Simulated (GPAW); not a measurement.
# A GW run on BaTiO3 (P4mm) in GPAW, with inputs changed

A base run on BaTiO3 (P4mm), then changed inputs.

Method: PBE and many-body steps on it, plane waves, in GPAW 26.7.0.

The database entry behind the starting cell differs from later determinations by our own check (c/a about 0.6 % short), so it need not match the best structure at ambient conditions.

### Step 1. Set-up

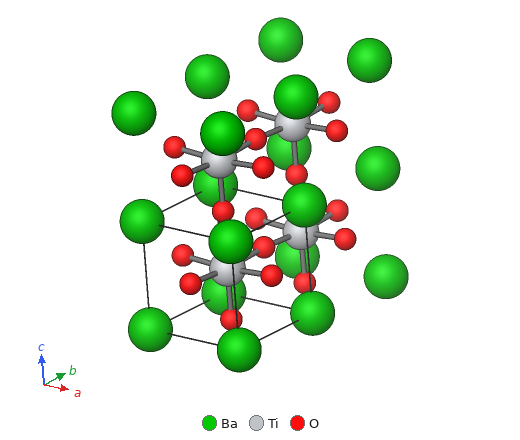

Start, viewed from a free direction; barium green, titanium light grey, oxygen red. 1×2×2 cells are drawn. Some periodic images of atoms are drawn too.

As a file:

```cif
data_structure
_symmetry_space_group_name_H-M 'P 1'
_symmetry_Int_Tables_number 1
_cell_length_a 3.9998
_cell_length_b 3.9998
_cell_length_c 4.0180
_cell_angle_alpha 90.000
_cell_angle_beta 90.000
_cell_angle_gamma 90.000
_cell_volume 64.28
loop_
_atom_site_label
_atom_site_type_symbol
_atom_site_fract_x
_atom_site_fract_y
_atom_site_fract_z
_atom_site_occupancy
Ba1 Ba 0.00000 0.00000 0.00000 1
Ti2 Ti 0.50000 0.50000 0.49000 1
O3 O 0.50000 0.50000 0.01900 1
O4 O 0.50000 0.00000 0.51700 1
O5 O 0.00000 0.50000 0.51700 1
```

The cell and positions come from the Crystallography Open Database and are kept as given unless a step says otherwise. Spin-orbit coupling is left out unless a step names it.

### Step 2. Base

This step: GPAW 26.7.0; G0W0 on PBE, plane waves, PAW.

G0W0 replaces the xc potential by the self-energy, built once from these orbitals. Only a window of levels is corrected, while the sums run over the empty bands that the input names.

The input, run.py:

```python
import json
import numpy as np
from gpaw.mpi import world
from gpaw.response.g0w0 import G0W0

gw = G0W0('full.gpw',
    filename='gw',
    kpts=[0, 17],
    bands=(18, 22),
    ecut=90,
    nbands=124,
    integrate_gamma='WS',
    ppa=True)
gw.calculate()
res = {mode: {k: v for k, v in r.items() if k != 'sigma_eskwn'}
       for mode, r in gw.all_results.items()}

if world.rank == 0:
    with open('result.json', 'w') as f:
        json.dump(res, f, default=lambda x: x.tolist())
```

The run is started by

```sh
> mpirun -n 4 gpaw python run.py
```

Numbers of over 12 decimals in the logs are rounded to 6 here.

Output:

```text
Using integrator: PointIntegrator
FrequencyGridDescriptor(from 0.000+0.000j to 0.000+27.211j eV, 2 points)
Nonperiodic BCs:  [False False False]
Using integrator: PointIntegrator
FrequencyGridDescriptor(from 0.000+0.000j to 0.000+27.211j eV, 2 points)
Nonperiodic BCs:  [False False False]
  ___  _ _ _
 |   || | | |
 | | || | | |
 |__ ||_____|
 |___|

BZ k-points: Symmetries present (total): 8

  [... matrices ...]
64 k-points: 4 x 4 x 4 Monkhorst-Pack grid + [1/8,1/8,1/8]
18 k-points in the irreducible part of the Brillouin zone
       k-points in crystal coordinates                weights
   0:     0.00000000    0.00000000    0.00000000          1/64
   1:     0.00000000    0.00000000    0.25000000          2/64
   2:     0.00000000    0.00000000    0.50000000          1/64
   3:     0.25000000    0.00000000    0.00000000          4/64
   4:     0.25000000    0.00000000    0.25000000          8/64
   5:     0.25000000    0.00000000    0.50000000          4/64
   6:     0.25000000    0.25000000    0.00000000          4/64
   7:     0.25000000    0.25000000    0.25000000          8/64
   8:     0.25000000    0.25000000    0.50000000          4/64
   9:     0.50000000    0.00000000    0.00000000          2/64
          ...
  17:     0.50000000    0.50000000    0.50000000          1/64

Distributing spins, k-points and bands (1 x 2 x 4) over 4 processes
Number of blocks: 1

Quasi particle states:
k-points (IBZ indices): [0, 17]
Band range: (18, 22)
  [... matrices ...]
Computational parameters:
Plane wave cut-off: 90 eV
Number of bands: 124
Coulomb cutoff: None
Broadening: 0.1 eV

fxc modes: GW
Kernel: RPA
Using Godby-Needs plasmon-pole approximation:
  Fitting energy: i*E0, E0 = 1.000 Hartree
Summing all q:

Calculating screened Coulomb potential
No Coulomb truncation
FrequencyGridDescriptor(from 0.000+0.000j to 0.000+27.211j eV, 2 points)
Removing empty qpoint cache files...

Calculating chi0 body with:
    Ground state adapter containing:
    Number of spins: 1
    Number of kpoints: 64
    Number of irreducible kpoints: 18
    Number of completely occupied states: 20
    Number of partially occupied states: 20
    Occupied states memory: 4.21875 M / cpu

    Linear response parametrization:
    q_c: [0.0, 0.0, 0.0]
    Number of frequency points: 2
    Planewave cutoff: 90.0
    Number of bands: 124
    Number of planewaves: 123
    Broadening (eta): 1e-06
    comm.size: 4
    kncomm.size: 4
    blockcomm.size: 1

    Memory estimate of potentially large arrays:
        chi0_wGG: 0.461700 M / cpu
Integrating chi0 body.

Symmetries of q_c:
    Direct symmetries (Uq -> q): 8
    Indirect symmetries (TUq -> q): 8
In total 16 allowed symmetries.

  [... matrices ...]
18 groups of equivalent kpoints. 71.875% reduction.

Integral kind: response function
Integrating chi0 head and wings.

Symmetries of q_c:
    Direct symmetries (Uq -> q): 8
    Indirect symmetries (TUq -> q): 8
In total 16 allowed symmetries.

  [... matrices ...]
18 groups of equivalent kpoints. 71.875% reduction.

Integral kind: response function wings

Calculating chi0 body with:
    Ground state adapter containing:
    Number of spins: 1
    Number of kpoints: 64
    Number of irreducible kpoints: 18
    Number of completely occupied states: 20
    Number of partially occupied states: 20
    Occupied states memory: 4.21875 M / cpu

    Linear response parametrization:
[... the further q-points ...]

Results:
f:      Occupation numbers
eps:     KS-eigenvalues [eV]
vxc:     KS vxc [eV]
exx:     Exact exchange [eV]
sigma:   Self-energies [eV]
dsigma:  Self-energy derivatives
Z:       Renormalization factors
qp:      QP-energies [eV]

k-point 0 (0): (0.000, 0.000, 0.000)                GW
band       f     eps     vxc     exx   sigma  dsigma       Z      qp
                                                                   GW
  18   1.000   7.398 -21.144 -25.630   4.465  -0.303   0.767   7.382
  19   1.000   7.398 -21.144 -25.629   4.465  -0.303   0.767   7.383
  20   0.000   9.489 -20.207 -12.591  -5.517  -0.294   0.773  11.111
  21   0.000   9.702 -20.398 -13.096  -5.206  -0.296   0.771  11.319

k-point 1 (17): (0.500, 0.500, 0.500)                GW
band       f     eps     vxc     exx   sigma  dsigma       Z      qp
                                                                   GW
  18   1.000   7.592 -20.810 -25.858   4.964  -0.315   0.760   7.528
  19   1.000   7.676 -20.833 -25.895   4.997  -0.315   0.760   7.627
  20   0.000  11.873 -23.713 -14.744  -6.312  -0.370   0.730  13.814
  21   0.000  11.873 -23.713 -14.744  -6.312  -0.370   0.730  13.814
```

It took 3.1 min on 4 MPI ranks of Intel Xeon Platinum 8259CL at 2.50GHz (Skylake/Cascade Lake), shared host; peak memory 2.2 GiB; 12 min of CPU time.

This step gave:

```yaml
g0w0_gap_on_the_points_computed: 3.485 eV
least_direct_g0w0_gap_on_the_computed_points: 3.728 eV
z_at_the_valence_top: 0.7602
z_at_the_conduction_bottom: 0.7725
starting_gap_on_the_mesh: 1.813 eV
k_of_the_valence_top: 0.5, 0.5, 0.5
k_of_the_conduction_bottom: 0, 0, 0
```

The gap on the mesh goes from 1.81 eV to 3.48 eV, a correction of +1.67 eV.

### Step 3. Point off the mesh

run.py: that of step 2 with these lines changed.

```diff
@@ -7,6 +7,6 @@
     filename='gw',
-    kpts=[0, 17],
+    kpts=[[0.137, 0.291, 0]],
     bands=(18, 22),
-    ecut=90,
-    nbands=124,
+    ecut=120,
+    nbands=191,
     integrate_gamma='WS',
```

The run is started by

```sh
> mpirun -n 4 gpaw python run.py
```

Output:

```text

--- the script ended with ---
ValueError: Could not find k-point: [0.137, 0.291, 0]
```

It took 14 s on 4 MPI ranks; peak memory 0.66 GiB.

The run stopped with an error after 14 s.

The program's words: ValueError: Could not find k-point: [0.137, 0.291, 0]

The fault put into this input: point off the mesh.

### Step 4. The runs together

Times are wall times on 4 MPI ranks of Intel Xeon Platinum 8259CL at 2.50GHz (Skylake/Cascade Lake), shared host. The host was busy with other work, so they are no guide to cost.

```csv
run,mesh,bands,screening cutoff (eV),DFT gap (eV),gap on the mesh (eV),direct (eV),time
base,4×4×4,124,90,1.813,3.485,3.728,3.1 min
```

### Step 5. Results

| Item | Value |
| --- | --- |
| base | 3.485 eV |
| known limits | not at the basis limit; no spin-orbit coupling; coarse k mesh |

In words: Bands and cutoff are finite, so the gap is not at the basis limit. The miss can reach some tenths of an eV and take either sign; the mesh is an error of its own. These stock PAW sets were not made for GW. In the G0W0 run levels were corrected at 2 k points alone, so a gap called «on the mesh» is the least over those, and an edge elsewhere would be missed. The 4×4×4 mesh is coarse for this cell, which bears on the long-range parts of exchange and screening. The many-body steps are scalar-relativistic: spin-orbit coupling is not in them.

[Paths, hosts, dates, memory and timing lines, banners, echoed tables and standing remarks are left out of the program output.]

[Logs are printed without paths, hosts, clocks, repeated set-up lines and the standing remarks that a program may print on its own settings, such as how far it seeks lower states.]

[Runs of the session that timed out or met a known fault of the program may be left out.]

[Hosts, paths, dates, database ids (printed as entryN), source tags and the programs' standing remarks are cut or masked in the printed files.]
